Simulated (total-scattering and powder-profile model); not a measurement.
# Preferred orientation in the powder pattern of SrCu₂As₂

SrCu₂As₂, tetragonal, space group I4/mmm (No. 139), with a = 4.186 Å and c = 10.822 Å (computed by DFT). The lines were simulated for Cu Kα₁ radiation, once for crystallites that point in all directions alike and once for a sample with a preferred orientation. Lines that stand closer than their width are drawn as one, and each pattern is scaled to its own strongest.

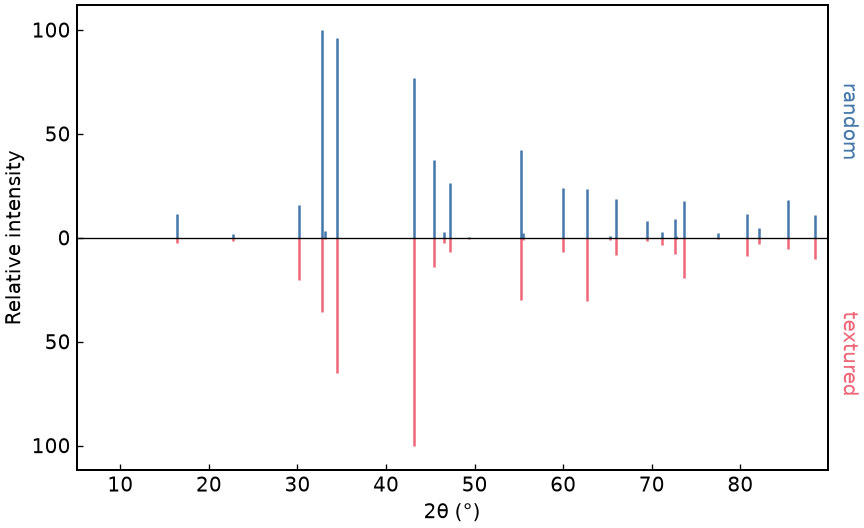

The clearest sign is the peak at 32.7°, (103): 100 % of the strongest in the random powder, 36 % in the textured one. The texture follows the March–Dollase function with parameter 1.5, over 1: crystallites lie mostly with (001) planes standing on the sample's surface, as needles do, and reflections of planes near to (001) lose.
